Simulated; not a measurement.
## BaO (P6_3/mmc): relaxing the cell for a phonon run

Task: relax BaO (P6_3/mmc) tightly.

Program: an electronic-structure code. Level of theory: DFT LDA, scalar-relativistic, plane waves, PAW. Results are calculated unless marked as measured.

### Step 1. Starting point

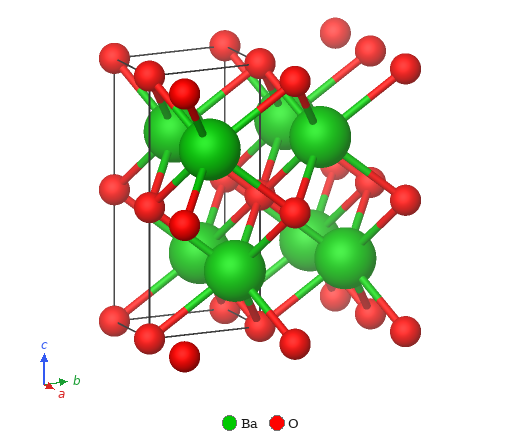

Start, viewed slightly off an axis; barium green, oxygen red. 2×2×1 cells are drawn. Bonds to atoms that aren't drawn are left out. Some periodic images of atoms are drawn too.

### Step 2. Probe on a coarse mesh

A quick single point on a coarse mesh tells whether the cell has a gap and how far it is from rest, which sets the k mesh and smearing that follow.

File input.yaml:

```yaml
crystal:
  lattice:
    - [3.8186334614, 0.0, 0.0]
    - [-1.9093167307, 3.3070335853, 0.0]
    - [0.0, 0.0, 6.65419919]
  atoms:
    - { symbol: Ba, position: [0.33333333, 0.66666667, 0.25] }
    - { symbol: Ba, position: [0.66666667, 0.33333333, 0.75] }
    - { symbol: O, position: [0.0, 0.0, 0.5] }
    - { symbol: O, position: [0.0, 0.0, 0.0] }
kpoints:
  mp_grid: { grid: [6, 6, 4] }
hamiltonian:
  xc: lda
scf:
  occupations: { method: gaussian, width: 0.1 }
output:
  forces: true
  stress: true
  eigenvalues: true
```

Command:

```bash
$ dft run input.yaml --threads 4 --pin off --max-ram 7168MiB --backend cpu --events-out ev --progress --plain --runs-dir out
```

Numbers of over 12 decimals in the logs are rounded to 6 here.

What it wrote:

```text
Engine: dft, aarch64-unknown-linux-gnu
Pseudopotentials: kind: paw
Pseudopotential: Ba, paw, valence charge 10, recommended cutoff 420 eV (normal), Ba.paw
Pseudopotential: O, paw, valence charge 6, recommended cutoff 420 eV (normal), O.paw
Functional definition: SPW92
  exchange = slater_x
  correlation = pw_c
Crystal: 4 atoms, lattice volume = 84.032 Å³
Basis set: ecut = 420 eV, 1631 PW (Γ)
[...]
--- Band table (eV; the first three rows and the last of 21) ---
  k-point 0: bands = [... 12 lower, 7.3960, 7.4724, 7.4724, 8.3382, 11.2832, 12.0417, 12.4795, 13.5388]
  k-point 1: bands = [... 12 lower, 7.3926, 7.4467, 7.4467, 7.8914, 11.7519, 12.1295, 12.7379, 13.7803]
  k-point 2: bands = [... 12 lower, 7.4051, 7.4051, 7.4051, 7.4051, 12.2242, 12.2242, 13.7821, 13.7821]
  k-point 20: bands = [... 12 lower, 7.5152, 7.5152, 8.2765, 8.2765, 12.8642, 12.8642, 13.6401, 13.6401]
[key lines of the parts left out:]
SCF converged after 6 iterations
Free energy (F): -12675.090281 eV
Fermi energy:    9.535568 eV
P = ⅓ Tr σ = -6.1662 GPa (-61.662 kbar)
```

Run time: 1.3 s. Hardware: 4 threads of Arm Neoverse N1, shared host; peak memory 0.35 GiB; 4.2 s of CPU time.

Numbers from this step:

- pressure: -6.166 GPa
- gap on the k-mesh: 2.399 eV
- volume per atom: 21.01 Å³
- direct gap on mesh: 2.441 eV

The coarse mesh shows a gap of 2.40 eV and a pressure of -6.2 GPa.

### Step 3. Relaxation

The cell and atoms are relaxed, since residual forces and stress would shift the frequencies.

input.yaml, the sections that differ from step 2:

```yaml
kpoints:
  mp_grid: { grid: [9, 9, 4] }
scf:
  occupations: { method: gaussian, width: 0.02 }
output:
  forces: true
  stress: true
  eigenvalues: true
  write_density: true
  write_potential: true
  elf: true
  volumetric_format: npy
relax:
  adjacent_minimum: "off"
  f_tol: 0.005
  max_steps: 80
  cell: { stress_tol: 0.05 }
# crystal, hamiltonian: as in step 2
```

What it wrote:

```text
[...]
Crystal: 4 atoms, lattice volume = 84.032 Å³
Basis set: ecut = 420 eV, 1631 PW (Γ)
Bands: 20, of which v1, the nominal top of the filled ones, is band 16 counted from 1 (15 counted from 0)
Symmetry: 24 space group operations
[...]
k-points: 36 of 324
[...]
SCF iter   1: F=—  HF=-12675.121877 eV  |F-HF|=—  |Δ(HF+E_count)|=         —  Δρ=1.31e-2  dr2=1.49e-1  ethr=1.77e-3  ⟨swp⟩=7.0  Hψ=4174  notcnv=0
[...]
SCF iter   6: F=-12675.090266 eV  HF=-12675.090265 eV  |F-HF|=1.57e-8  |Δ(HF+E_count)|=   7.58e-8  Δρ=5.37e-6  dr2=2.49e-8  ethr=3.13e-10  ⟨swp⟩=7.9  Hψ=5213  notcnv=0
SCF 1 converged in 6 iterations: F = -12675.090266 eV  dr2 = 2.49e-8
[...]
relax step   1: F+E_penalty+E_count = -12675.09026551 eV  Δ(F+E_penalty+E_count) = +0.000e0 eV  max|allowed force component| = 2.313e-18 eV/Å  Δτ_max = 0.0000 Å  P = -6.166 GPa  Ω = 84.032 Å³  (6 SCF iters, dr2 threshold 1.00e-7 eV, accepted)
Crystal: 4 atoms, lattice volume = 72.722 Å³
Basis set: ecut = 420 eV, 1377 PW (Γ)
[...]
iter 1 solved again at ethr=3.89e-5 eV; its pass at ethr=3.10e-3 eV (dr2=1.24e-2 eV) is discarded
[...]
SCF iter   6: F=-12675.187749 eV  HF=-12675.187749 eV  |F-HF|=8.99e-10  |Δ(HF+E_count)|=   2.16e-8  Δρ=3.19e-6  dr2=8.10e-9  ethr=6.77e-10  ⟨swp⟩=6.6  Hψ=4947  notcnv=0
SCF 2 converged in 6 iterations: F = -12675.187749 eV  dr2 = 8.10e-9
relax step   2: F+E_penalty+E_count = -12675.18774939 eV  Δ(F+E_penalty+E_count) = -9.748e-2 eV  max|allowed force component| = 7.517e-18 eV/Å  Δτ_max = 0.0000 Å  P = +5.709 GPa  Ω = 72.722 Å³  energy of the carried Pulay correction = +2.996e-2 eV  (6 SCF iters, dr2 threshold 4.00e-7 eV, accepted)
Crystal: 4 atoms, lattice volume = 77.691 Å³
Basis set: ecut = 420 eV, 1533 PW (Γ)
[...]
SCF iter   6: F=-12675.247570 eV  HF=-12675.247570 eV  |F-HF|=2.46e-9  |Δ(HF+E_count)|=   3.36e-7  Δρ=9.70e-6  dr2=4.00e-8  ethr=1.25e-9  ⟨swp⟩=10.2  Hψ=5868  notcnv=0
SCF 3 converged in 6 iterations: F = -12675.247570 eV  dr2 = 4.00e-8
relax step   3: F+E_penalty+E_count = -12675.24757001 eV  Δ(F+E_penalty+E_count) = -5.982e-2 eV  max|allowed force component| = 1.988e-18 eV/Å  Δτ_max = 0.0000 Å  P = -0.665 GPa  Ω = 77.691 Å³  energy of the carried Pulay correction = +1.629e-2 eV  (6 SCF iters, dr2 threshold 4.00e-7 eV, accepted)
[...]
relax step   4: F+E_penalty+E_count = -12675.24932507 eV  Δ(F+E_penalty+E_count) = -1.755e-3 eV  max|allowed force component| = 2.458e-18 eV/Å  Δτ_max = 0.0000 Å  P = -0.144 GPa  Ω = 77.284 Å³  energy of the carried Pulay correction = +1.736e-2 eV  (5 SCF iters, dr2 threshold 4.00e-7 eV, accepted)
[...]
relax step   5: F+E_penalty+E_count = -12675.25092521 eV  Δ(F+E_penalty+E_count) = -1.600e-3 eV  max|allowed force component| = 2.168e-18 eV/Å  Δτ_max = 0.0000 Å  P = -0.013 GPa  Ω = 77.127 Å³  energy of the carried Pulay correction = +1.779e-2 eV  (4 SCF iters, dr2 threshold 4.00e-7 eV, accepted)
[...]
relax step   6: F+E_penalty+E_count = -12675.23939049 eV  Δ(F+E_penalty+E_count) = +1.153e-2 eV  max|allowed force component| = 2.168e-18 eV/Å  Δτ_max = 0.0000 Å  P = -0.281 GPa  Ω = 77.127 Å³  stress off target by 2.97e-1 GPa  SCF on the basis re-selected at this cell (its energy is not comparable with the rows above)  (6 SCF iters)
[...]
relax step   7: F+E_penalty+E_count = -12675.24027435 eV  Δ(F+E_penalty+E_count) = -8.839e-4 eV  max|allowed force component| = 2.458e-18 eV/Å  Δτ_max = 0.0000 Å  P = -0.006 GPa  Ω = 76.879 Å³  energy of the carried Pulay correction = +6.562e-4 eV  (4 SCF iters, dr2 threshold 2.21e-7 eV, accepted)
[...]
SCF iter   1: F=—  HF=-12675.239631 eV  |F-HF|=—  |Δ(HF+E_count)|=         —  Δρ=2.53e-5  dr2=8.70e-8  ethr=4.91e-7  ⟨swp⟩=2.3  Hψ=5860  notcnv=0
eigensolver tolerance schedule: the retry pair's looser diagonalisation over-reported the residual by 1807.51 of it (diagonalisation noise at 0.40 of the residual, at the tolerance the schedule requests for it); recorded, not acted on — ethr = c·dr2/N_el stays at c = 1.0e-1
[...]
SCF iter   2: F=—  HF=-12675.239629 eV  |F-HF|=—  |Δ(HF+E_count)|=   1.49e-6  Δρ=1.20e-5  dr2=3.09e-8  ethr=2.72e-10  ⟨swp⟩=2.9  Hψ=1480  notcnv=0
[...]
SCF iter   6: F=-12675.239629 eV  HF=-12675.239629 eV  |F-HF|=1.09e-11  |Δ(HF+E_count)|=  2.73e-11  Δρ=1.45e-7  dr2=1.11e-11  ethr=1.00e-12  ⟨swp⟩=5.9  Hψ=3481  notcnv=0
SCF 8 converged in 6 iterations: F = -12675.239629 eV  dr2 = 1.11e-11
relax step   8: F+E_penalty+E_count = -12675.23962916 eV  Δ(F+E_penalty+E_count) = +6.452e-4 eV  max|allowed force component| = 2.819e-18 eV/Å  Δτ_max = 0.0000 Å  P = -0.015 GPa  Ω = 76.879 Å³  stress off target by 1.66e-2 GPa  SCF on the basis re-selected at this cell (its energy is not comparable with the rows above)  (6 SCF iters)
[...]
SCF converged after 6 iterations
Free energy (F): -12675.239629 eV
[...]
Internal energy: -12675.239629 eV  (E = F + TS)
E sigma→0 (E₀):  -12675.239629 eV
Fermi energy:    10.683971 eV
[...]
--- Stress (GPa, compression-positive) ---
       -0.016609       0.000000       0.000000
        0.000000      -0.016609       0.000000
        0.000000       0.000000      -0.010932
  P = ⅓ Tr σ = -0.0147 GPa (-0.147 kbar)
--- Band table (eV; the first three rows and the last of 36) ---
  k-point 0: bands = [... 12 lower, 8.3454, 8.3794, 8.3794, 9.4036, 12.8538, 13.2413, 13.6114, 14.8183]
  k-point 1: bands = [... 12 lower, 8.3326, 8.3567, 8.3567, 8.9395, 13.2922, 13.3535, 13.9486, 15.0868]
  k-point 2: bands = [... 12 lower, 8.3269, 8.3269, 8.3269, 8.3269, 13.5399, 13.5399, 15.3253, 15.3253]
  k-point 35: bands = [... 12 lower, 8.5301, 8.5301, 9.4773, 9.4773, 14.2793, 14.2793, 14.9308, 14.9308]
--- Relaxed structure (6 steps of the walk, 6 accepted, 2 SCFs on fresh bases) ---
  F+E_penalty+E_count = -12675.23962916 eV   max|allowed force component| = 2.819e-18 eV/Å   (the final SCF, on the basis selected at the relaxed cell)
  cell:  # Å, volume = 76.8785 Å³
    - [3.703491, 0.0, 0.0]
    - [-1.851745, 3.207317, 0.0]
    - [0.0, 0.0, 6.472199]
  atoms:
    - { symbol: Ba, position: [0.333333, 0.666667, 0.25] }
    - { symbol: Ba, position: [0.666667, 0.333333, 0.750000] }
    - { symbol: O, position: [0, 0, 0.5] }
    - { symbol: O, position: [0, 0, 0] }
```

Wall time 16 s (4 threads); peak memory 0.4 GiB; 59 s of CPU time.

Relaxation path:

```csv
step,energy less that of the first step (eV),largest force component (eV/Å),pressure (GPa),volume (Å³)
1,0.0000,0.0000,-6.17,84.03
2,-0.0975,0.0000,5.71,72.72
3,-0.1573,0.0000,-0.67,77.69
4,-0.1591,0.0000,-0.14,77.28
5,-0.1607,0.0000,-0.01,77.13
6*,-0.1491,0.0000,-0.28,77.13
7,-0.1500,0.0000,-0.01,76.88
8*,-0.1494,0.0000,-0.01,76.88
```

Relaxation steps marked * repeat the geometry before them on a plane-wave basis chosen anew for their cell, so energy and pressure can jump there.

Forces are held to the 24 operations that the run works with; a distortion that breaks them can't arise in this run.

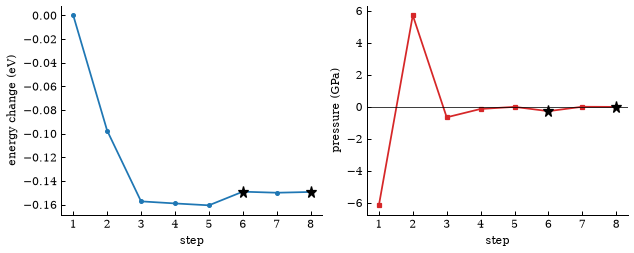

Energy and pressure along the relaxation. Stars mark steps on a basis chosen anew.

```csv
"conventional cell, symmetrised",before,after,change
a (Å),3.819,3.703,-3.0 %
b (Å),3.819,3.703,-3.0 %
c (Å),6.654,6.472,-2.7 %
volume (Å³/atom),21.01,19.22,-8.5 %
```

Final coordinates:

```cif
data_structure
_symmetry_space_group_name_H-M 'P 1'
_symmetry_Int_Tables_number 1
_cell_length_a 3.7035
_cell_length_b 3.7035
_cell_length_c 6.4722
_cell_angle_alpha 90.000
_cell_angle_beta 90.000
_cell_angle_gamma 120.000
_cell_volume 76.88
loop_
_atom_site_label
_atom_site_type_symbol
_atom_site_fract_x
_atom_site_fract_y
_atom_site_fract_z
_atom_site_occupancy
Ba1 Ba 0.33333 0.66667 0.25000 1
Ba2 Ba 0.66667 0.33333 0.75000 1
O3 O 0.00000 0.00000 0.50000 1
O4 O 0.00000 0.00000 0.00000 1
```

This step gave:

```yaml
pressure: -0.01472 GPa
gap_on_the_k_mesh: 2.413 eV
volume_per_atom: 19.22 Å³
direct_gap_on_mesh: 2.454 eV
```

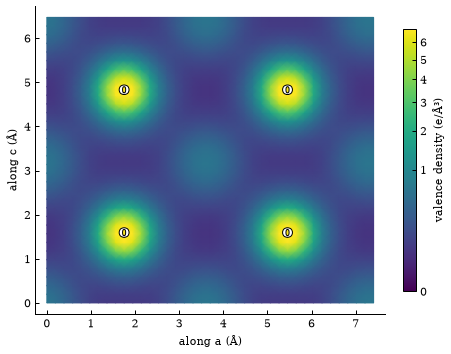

Valence density in the ac plane at fractional y = 0.000, with atoms of O within 0.2 Å of it. It is the smooth field of the valence electrons, not physical close to the nuclei. The map starts off the cell's origin, so that atoms lie inside it. The colour scale is stretched toward low values.

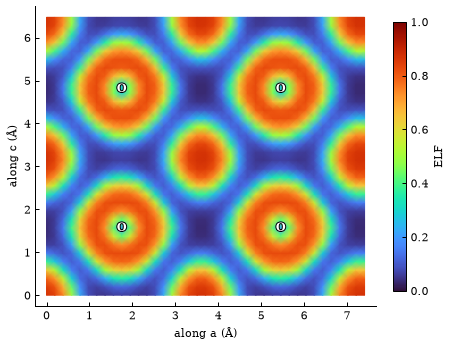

ELF in the ac plane at fractional y = 0.000, with atoms of O within 0.2 Å of it. It is the smooth field of the valence electrons, not physical close to the nuclei. The map starts off the cell's origin, so that atoms lie inside it.

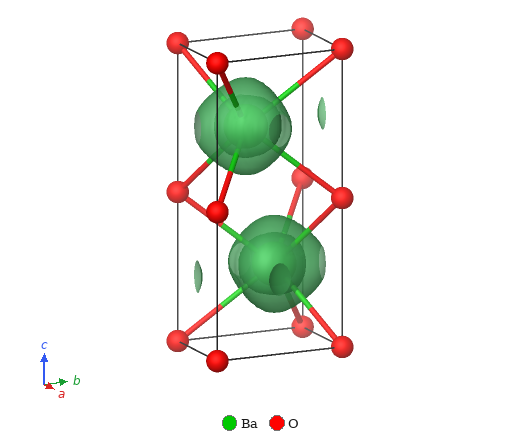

Surface of ELF = 0.83. Bonds to atoms that aren't drawn are left out.

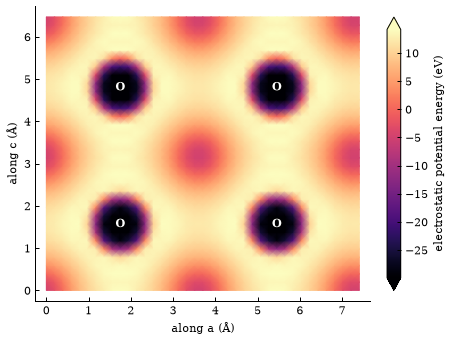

Electrostatic potential energy in the ac plane at fractional y = 0.000, with atoms of O within 0.2 Å of it. With pseudopotentials it is smooth inside the atoms' cores, unlike the true potential. The map starts off the cell's origin, so that atoms lie inside it.

In this step the volume went from 21.01 to 19.22 Å³/atom.

### Step 4. Relaxation

The relaxation is repeated from its end on the same settings, as a check that it has come to rest.

input.yaml, the sections that differ from step 3:

```yaml
crystal:
  lattice:
    - [3.7034909903, 0.0, 0.0]
    - [-1.8517454952, 3.2073172803, 0.0]
    - [0.0, 0.0, 6.4721993599]
  atoms:
    - { symbol: Ba, position: [0.3333333333, 0.6666666667, 0.25] }
    - { symbol: Ba, position: [0.6666666667, 0.3333333333, 0.75] }
    - { symbol: O, position: [0.0, 0.0, 0.5] }
    - { symbol: O, position: [0.0, 0.0, 0.0] }
output:
  forces: true
  stress: true
  eigenvalues: true
# kpoints, hamiltonian, scf, relax: as in step 3
```

What it wrote:

```text
[...]
Crystal: 4 atoms, lattice volume = 76.879 Å³
Basis set: ecut = 420 eV, 1521 PW (Γ)
Bands: 20, of which v1, the nominal top of the filled ones, is band 16 counted from 1 (15 counted from 0)
[... 1 set-up line as in the run before ...]
[...]
k-points: 36 of 324
[...]
--- Relaxed structure (1 steps of the walk, 1 accepted, 1 SCFs on fresh bases) ---
[...]
cell:  # Å, volume = 76.8785 Å³
    - [3.703491, 2.8867512345066995e-11, 0.0]
    - [-1.851745, 3.207317, 0.0]
    - [0.0, 0.0, 6.4721993599]
  atoms:
    - { symbol: Ba, position: [0.333333, 0.666667, 0.25] }
    - { symbol: Ba, position: [0.666667, 0.333333, 0.75] }
    - { symbol: O, position: [0.0, 0.0, 0.5] }
    - { symbol: O, position: [0.0, 0.0, 0.0] }
[key lines of the parts left out:]
SCF converged after 6 iterations
Free energy (F): -12675.239629 eV
Fermi energy:    10.683970 eV
P = ⅓ Tr σ = -0.0147 GPa (-0.147 kbar)
```

It took 4 s on 4 threads; peak memory 0.38 GiB.

Little changed from the start: no atom moved by 0.005 Å and no cell edge by 0.1 %.

In this step the volume went from 19.22 to 19.22 Å³/atom.

### Step 5. Tight relaxation

Phonons need a cell at rest on their own settings, so the relaxation is repeated with tight tolerances on forces and stress on the k mesh and occupations of the first response run.

input.yaml, as its differences from that of step 4:

```diff
@@ -15,3 +15,3 @@
 scf:
-  occupations: { method: gaussian, width: 0.02 }
+  occupations: { method: fixed }
 output:
@@ -22,4 +22,4 @@
   adjacent_minimum: "off"
-  f_tol: 0.005
-  max_steps: 80
-  cell: { stress_tol: 0.05 }
+  f_tol: 0.001
+  max_steps: 60
+  cell: { stress_tol: 0.01 }
```

What it wrote:

```text
[...]
Crystal: 4 atoms, lattice volume = 76.879 Å³
Basis set: ecut = 420 eV, 1521 PW (Γ)
Bands: 20, of which v1, the nominal top of the filled ones, is band 16 counted from 1 (15 counted from 0)
[... 1 set-up line as in the run before ...]
[...]
k-points: 36 of 324
[...]
--- Relaxed structure (3 steps of the walk, 2 accepted, 1 SCFs on fresh bases) ---
[...]
cell:  # Å, volume = 76.8656 Å³
    - [3.703211, 2.886533103226669e-11, 0]
    - [-1.851606, 3.207075, 0]
    - [0, 0, 6.472092]
  atoms:
    - { symbol: Ba, position: [0.333333, 0.666667, 0.25] }
    - { symbol: Ba, position: [0.666667, 0.333333, 0.750000] }
    - { symbol: O, position: [0, 0, 0.5] }
    - { symbol: O, position: [0, 0, 0] }
[key lines of the parts left out:]
SCF converged after 6 iterations
Free energy (F): -12675.239625 eV
Fermi energy:    9.479613 eV
P = ⅓ Tr σ = -0.0009 GPa (-0.009 kbar)
```

The job ended after 7.1 s (4 threads; peak memory 0.38 GiB).

Little changed from the start: no atom moved by 0.005 Å and no cell edge by 0.1 %.

Numbers from this step:

```yaml
pressure: -9.44e-4 GPa
```

The forces vanish by symmetry and the pressure is -0.001 GPa, within the tolerances set. The cell now holds 19.22 Å³/atom.

### Step 6. What came out

| Quantity | Value |
| --- | --- |
| space group after relaxation (within 0.01 Å) | P6_3/mmc |
| lattice constant a | 3.703 Å |
| lattice constant b | 3.703 Å |
| lattice constant c | 6.472 Å |
| volume per atom | 19.2 Å³ |
| gap on the k-mesh | 2.41 eV |

The forces vanish by symmetry and the pressure is -0.001 GPa, within the tolerances set. The cell now holds 19.22 Å³/atom. The relaxation keeps the symmetry of its start, so it says nothing on stability against lower symmetry. Spin-orbit coupling is left out, which can matter for the heavy elements here.

[Logs are printed without paths, hosts, clocks, repeated set-up lines and the standing remarks that a program may print on its own settings, such as how far it seeks lower states.]

[Hosts, paths, dates, database ids (printed as entryN), source tags and the programs' standing remarks are cut or masked in the printed files.]
